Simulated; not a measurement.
Geometry relaxation, with input and output: RhPb (part 1 of 2)

System: RhPb (6 atoms in the cell).
Method: DFT LDA, scalar-relativistic, plane waves, PAW, no spin polarisation.

The structure derives from an entry of the Crystallography Open Database. Figures and captions count atoms from 1; the log counts them from 0 in places.

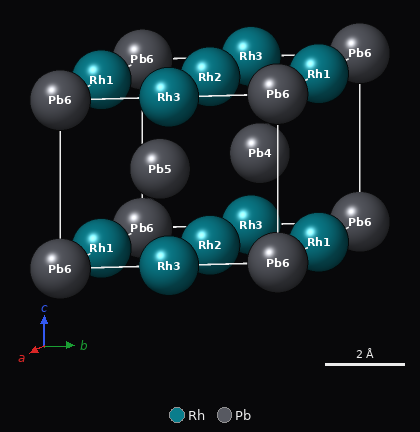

The input geometry (spheres-only view of the cell of the calculation, seen slightly off an axis; atoms are numbered from 1 in the order of the input). An atom can appear more than once, as a periodic image.

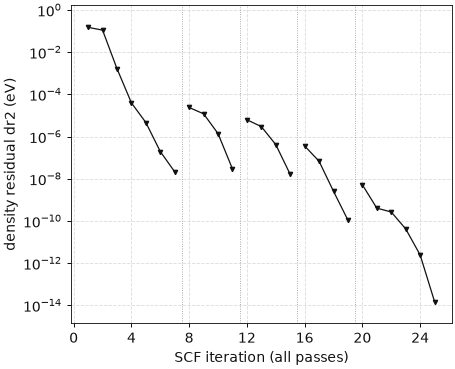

Convergence of the self-consistent field: density residual dr2 against the SCF iteration. The dotted lines part the SCF passes of the relaxation: geometry steps, rejected trials and re-solves on a re-selected basis. The 5 passes take 4 to 7 iterations each, 25 in all.

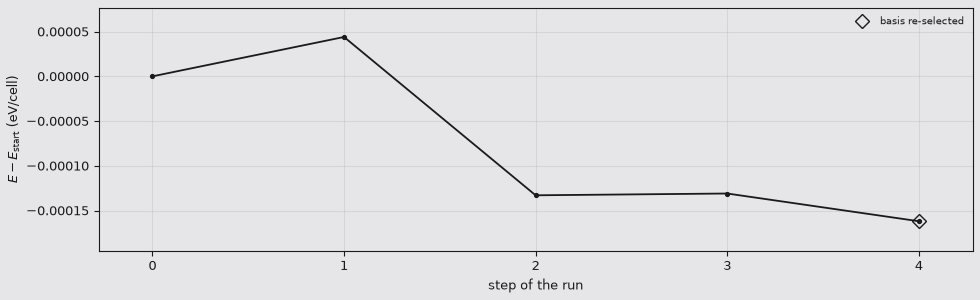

Progress of the relaxation, step by step (the first geometry is step 0 here and step 1 in the log). After 3 geometry steps the energy has fallen by 0.1 meV per cell of the calculation. All forces vanish by symmetry, so only the cell relaxes. Pressure: 0.14 GPa at the start and 0.00 GPa at the end. The atoms keep their places relative to the cell (all moves are under 0.005 Å). Cell: a = b 5.618 → 5.617 Å (0.0 %), c 4.401 → 4.407 Å (+0.1 %). Volume +0.1 %. The space group stays P6/mmm (No. 191). A last SCF at the same geometry on a re-selected plane-wave basis shifts the energy by next to nothing (0.0 meV per cell of the calculation). (Atoms are counted from 1 in the order of the input.)

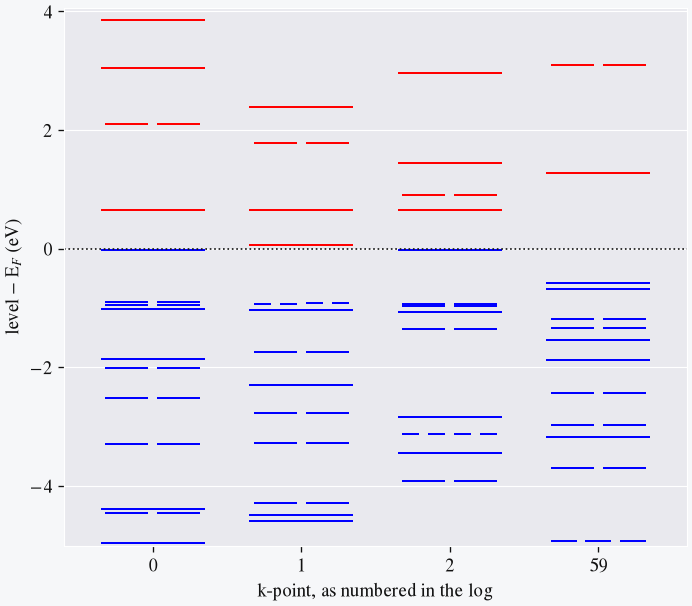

Kohn–Sham levels near the Fermi level (dotted) at the few k-points that the log prints; levels within 0.02 eV of each other stand side by side. The system is metallic on the full mesh.

These pictures come from the run below.

### The input
```yaml
crystal:
  lattice:
    - [5.6183464491, 0.0, 0.0]
    - [-2.8091732245, 4.8656307521, 0.0]
    - [0.0, 0.0, 4.4012909449]
  atoms:
    - { symbol: Rh, position: [0.5, 0.0, 0.0] }
    - { symbol: Rh, position: [0.5, 0.5, 0.0] }
    - { symbol: Rh, position: [0.0, 0.5, 0.0] }
    - { symbol: Pb, position: [0.3333333333, 0.6666666667, 0.5] }
    - { symbol: Pb, position: [0.6666666667, 0.3333333333, 0.5] }
    - { symbol: Pb, position: [0.0, 0.0, 0.0] }
basis:
  ecutwfc: 420
kpoints:
  mp_grid: { grid: [9, 9, 8] }
hamiltonian:
  xc: lda
scf:
  occupations: { method: fermi_dirac, width: 0.15 }
output:
  forces: true
  stress: true
  eigenvalues: true
relax:
  adjacent_minimum: "off"
  f_tol: 0.001
  max_steps: 60
  cell: { stress_tol: 0.01 }
```

Command:
```bash
dft run input.yaml --threads 2 --pin off --max-ram 5120MiB --backend cpu --events-out ev --progress --plain --runs-dir out
```

### The program's output
```
band count auto-derived: 57 (N_el = 93.0; filled up to band 47; 56 by the electrons, moments and atoms)
Engine: dft, x86_64-unknown-linux-gnu
Pseudopotentials: kind: paw
Pseudopotential: Rh, paw, valence charge 17, recommended cutoff 420 eV (normal), Rh.paw
Pseudopotential: Pb, paw, valence charge 14, recommended cutoff 420 eV (normal), Pb.paw
Functional definition: SPW92
  exchange = slater_x
  correlation = pw_c
Crystal: 6 atoms, lattice volume = 120.317 Å³
Basis set: ecut = 420 eV, 2343 PW (Γ)
Bands: 57, of which v1, the nominal top of the filled ones, is band 47 counted from 1 (46 counted from 0)
Symmetry: 24 space group operations
Space group: P6/mmm (ITA 191), of the structure as read, at distance tolerance 4.9e-5 Å
k-points: 60 of 648
Non-local potential: Rh, projectors of the file, l = 0: 3, l = 1: 2, l = 2: 2, l = 3: 1
Non-local potential: Pb, projectors of the file, l = 0: 2, l = 1: 2, l = 2: 2, l = 3: 2
PAW form: soft (Blöchl's): semilocal exchange-correlation on the pseudo side does not see the compensation charge
PAW frozen core: Rh, regenerated for the run's functional, and the local potential with it (the file was generated under x = pbe(κ = 0.804, μ = 0.2195149727645171), c = pbe(β = 0.06672455060314922))
PAW frozen core: Pb, regenerated for the run's functional, and the local potential with it (the file was generated under x = pbe(κ = 0.804, μ = 0.2195149727645171), c = pbe(β = 0.06672455060314922))
PAW one-centre angular grid: Rh, 590 points (default); XC on 64 Gauss nodes
PAW one-centre angular grid: Pb, 590 points (default); XC on 64 Gauss nodes
Initial density: superposition of atomic densities (neutral atoms: chi_scale 0, normalization atom), corrected by the library's trained network
Initial wavefunctions: pseudopotential atomic-orbital guess
Functional: x = slater, c = lda
SCF iter   1: F=—  HF=-53643.607881 eV  |F-HF|=—  |Δ(HF+E_count)|=         —  Δρ=1.04e-2  dr2=1.50e-1  ethr=1.77e-3  ⟨swp⟩=8.7  Hψ=15209  notcnv=0  defer=18
preconditioner: auto → LDOS  [metal: Δε(μ)=0.025 eV  Ē_g=13.269 eV  σ=0.150 eV  W_gap=0.04  n_scr=32 (ndim 8)  ℏωp=28.1 eV  f_vac=0.028  D(μ)=2.51/eV (n_scr^D=20)  β→1.0]
SCF iter   2: F=—  HF=-53643.603809 eV  |F-HF|=—  |Δ(HF+E_count)|=   4.07e-3  Δρ=9.17e-3  dr2=1.11e-1  ethr=1.62e-4  ⟨swp⟩=2.9  Hψ=7163  notcnv=0  defer=28
SCF iter   3: F=—  HF=-53643.581022 eV  |F-HF|=—  |Δ(HF+E_count)|=   2.28e-2  Δρ=1.14e-3  dr2=1.65e-3  ethr=1.19e-4  ⟨swp⟩=2.0  Hψ=4337  notcnv=0  defer=28
SCF iter   4: F=—  HF=-53643.580815 eV  |F-HF|=—  |Δ(HF+E_count)|=   2.07e-4  Δρ=1.79e-4  dr2=3.95e-5  ethr=1.77e-6  ⟨swp⟩=2.0  Hψ=4374  notcnv=0  defer=28
SCF iter   5: F=—  HF=-53643.580810 eV  |F-HF|=—  |Δ(HF+E_count)|=   5.43e-6  Δρ=5.71e-5  dr2=4.64e-6  ethr=4.25e-8  ⟨swp⟩=2.0  Hψ=5228  notcnv=0  defer=28
SCF iter   6: F=—  HF=-53643.580809 eV  |F-HF|=—  |Δ(HF+E_count)|=   2.13e-7  Δρ=1.16e-5  dr2=1.96e-7  ethr=4.99e-9  ⟨swp⟩=2.1  Hψ=5168  notcnv=0  defer=28
SCF iter   7: F=-53643.580809 eV  HF=-53643.580809 eV  |F-HF|=1.51e-8  |Δ(HF+E_count)|=   3.89e-8  Δρ=4.07e-6  dr2=2.13e-8  ethr=1.08e-10  ⟨swp⟩=10.0  Hψ=15541  notcnv=0
SCF 1 converged in 7 iterations: F = -53643.580809 eV  dr2 = 2.13e-8
  greatest PAW one-centre occupation: 1.000 electrons in one spin orbital (limit 2), on the Rh atom at site 1 (counted from 0), in its partial waves of l = 0
relax step   1: F+E_penalty+E_count = -53643.58080941 eV  Δ(F+E_penalty+E_count) = +0.000e0 eV  max|allowed force component| = 4.472e-17 eV/Å  Δτ_max = 0.0000 Å  P = +0.144 GPa  Ω = 120.317 Å³  (7 SCF iters, dr2 threshold 1.00e-7 eV, accepted)
Crystal: 6 atoms, lattice volume = 120.618 Å³
Initial density: handed on by an earlier stage of this run
Initial wavefunctions: those handed on with the density
iter 1 solved again at ethr=3.53e-8 eV; its pass at ethr=3.10e-3 eV (dr2=3.28e-5 eV) is discarded
SCF iter   1: F=—  HF=-53643.580770 eV  |F-HF|=—  |Δ(HF+E_count)|=         —  Δρ=2.24e-4  dr2=2.39e-5  ethr=3.53e-8  ⟨swp⟩=3.4  Hψ=17027  notcnv=0
preconditioner: auto → LDOS  [metal: Δε(μ)=0.036 eV  Ē_g=13.275 eV  σ=0.150 eV  W_gap=0.06  n_scr=32 (ndim 8)  ℏωp=28.1 eV  f_vac=0.030  D(μ)=2.39/eV (n_scr^D=8)  β→1.0]
SCF iter   2: F=—  HF=-53643.580768 eV  |F-HF|=—  |Δ(HF+E_count)|=   2.06e-6  Δρ=1.06e-4  dr2=1.20e-5  ethr=2.56e-8  ⟨swp⟩=2.0  Hψ=5929  notcnv=0
SCF iter   3: F=—  HF=-53643.580765 eV  |F-HF|=—  |Δ(HF+E_count)|=   2.83e-6  Δρ=3.43e-5  dr2=1.39e-6  ethr=1.29e-8  ⟨swp⟩=2.0  Hψ=5921  notcnv=0
SCF iter   4: F=-53643.580765 eV  HF=-53643.580765 eV  |F-HF|=2.16e-8  |Δ(HF+E_count)|=   3.11e-7  Δρ=5.76e-6  dr2=2.94e-8  ethr=2.64e-10  ⟨swp⟩=5.2  Hψ=14530  notcnv=0
SCF 2 converged in 4 iterations: F = -53643.580765 eV  dr2 = 2.94e-8
relax step   2: F+E_penalty+E_count = -53643.58076515 eV  Δ(F+E_penalty+E_count) = +4.426e-5 eV  max|allowed force component| = 1.264e-16 eV/Å  Δτ_max = 0.0000 Å  P = -0.201 GPa  Ω = 120.618 Å³  energy of the carried Pulay correction = -6.833e-5 eV  (4 SCF iters, dr2 threshold 2.45e-7 eV, accepted)
Crystal: 6 atoms, lattice volume = 120.428 Å³
iter 1 solved again at ethr=6.01e-9 eV; its pass at ethr=3.10e-3 eV (dr2=5.59e-6 eV) is discarded
SCF iter   1: F=—  HF=-53643.580943 eV  |F-HF|=—  |Δ(HF+E_count)|=         —  Δρ=9.06e-5  dr2=6.28e-6  ethr=6.01e-9  ⟨swp⟩=3.5  Hψ=17650  notcnv=0
preconditioner: auto → LDOS  [metal: Δε(μ)=0.037 eV  Ē_g=13.285 eV  σ=0.150 eV  W_gap=0.06  n_scr=32 (ndim 8)  ℏωp=28.1 eV  f_vac=0.030  D(μ)=2.39/eV (n_scr^D=8)  β→1.0]
SCF iter   2: F=—  HF=-53643.580943 eV  |F-HF|=—  |Δ(HF+E_count)|=   7.38e-7  Δρ=5.26e-5  dr2=2.97e-6  ethr=6.01e-9  ⟨swp⟩=2.2  Hψ=6112  notcnv=0
SCF iter   3: F=—  HF=-53643.580942 eV  |F-HF|=—  |Δ(HF+E_count)|=   7.55e-7  Δρ=1.91e-5  dr2=4.18e-7  ethr=3.19e-9  ⟨swp⟩=2.0  Hψ=6051  notcnv=0
SCF iter   4: F=-53643.580942 eV  HF=-53643.580942 eV  |F-HF|=1.24e-8  |Δ(HF+E_count)|=   1.00e-7  Δρ=3.45e-6  dr2=1.63e-8  ethr=2.12e-10  ⟨swp⟩=6.6  Hψ=12849  notcnv=0
SCF 3 converged in 4 iterations: F = -53643.580942 eV  dr2 = 1.63e-8
  greatest PAW one-centre occupation: 1.000 electrons in one spin orbital (limit 2), on the Rh atom at site 2 (counted from 0), in its partial waves of l = 0
relax step   3: F+E_penalty+E_count = -53643.58094181 eV  Δ(F+E_penalty+E_count) = -1.767e-4 eV  max|allowed force component| = 1.850e-17 eV/Å  Δτ_max = 0.0000 Å  P = +0.018 GPa  Ω = 120.428 Å³  energy of the carried Pulay correction = -2.290e-5 eV  (4 SCF iters, dr2 threshold 1.98e-7 eV, accepted)
Crystal: 6 atoms, lattice volume = 120.443 Å³
iter 1 solved again at ethr=4.51e-10 eV; its pass at ethr=3.10e-3 eV (dr2=4.20e-7 eV) is discarded
SCF iter   1: F=—  HF=-53643.580940 eV  |F-HF|=—  |Δ(HF+E_count)|=         —  Δρ=1.86e-5  dr2=3.60e-7  ethr=4.51e-10  ⟨swp⟩=3.0  Hψ=16930  notcnv=0
preconditioner: auto → LDOS  [metal: Δε(μ)=0.038 eV  Ē_g=13.284 eV  σ=0.150 eV  W_gap=0.06  n_scr=32 (ndim 8)  ℏωp=28.1 eV  f_vac=0.030  D(μ)=2.39/eV (n_scr^D=8)  β→1.0]
SCF iter   2: F=—  HF=-53643.580940 eV  |F-HF|=—  |Δ(HF+E_count)|=   7.80e-8  Δρ=7.72e-6  dr2=6.80e-8  ethr=3.87e-10  ⟨swp⟩=2.1  Hψ=5483  notcnv=0
SCF iter   3: F=—  HF=-53643.580940 eV  |F-HF|=—  |Δ(HF+E_count)|=   2.44e-8  Δρ=1.39e-6  dr2=2.56e-9  ethr=7.31e-11  ⟨swp⟩=2.0  Hψ=5480  notcnv=0
SCF iter   4: F=-53643.580940 eV  HF=-53643.580940 eV  |F-HF|=5.09e-11  |Δ(HF+E_count)|=  6.33e-10  Δρ=2.68e-7  dr2=1.10e-10  ethr=2.04e-12  ⟨swp⟩=5.4  Hψ=11653  notcnv=0
SCF 4 converged in 4 iterations: F = -53643.580940 eV  dr2 = 1.10e-10
relax step   4: F+E_penalty+E_count = -53643.58093959 eV  Δ(F+E_penalty+E_count) = +2.219e-6 eV  max|allowed force component| = 5.243e-17 eV/Å  Δτ_max = 0.0000 Å  P = -0.001 GPa  Ω = 120.443 Å³  energy of the carried Pulay correction = -2.731e-5 eV  (4 SCF iters, dr2 threshold 1.89e-9 eV, accepted)
Initial wavefunctions: pseudopotential atomic-orbital guess (no wavefunctions were taken with the density)
iter 1 solved again at ethr=2.75e-8 eV; its pass at ethr=3.10e-3 eV (dr2=2.55e-5 eV) is discarded
```

A run of the LDA cell relaxation behind this (6 atoms in its input) took 56 s on 2 threads of Arm Neoverse V2, with a peak memory of 0.6 GiB. The host was shared, and the program was a development build.
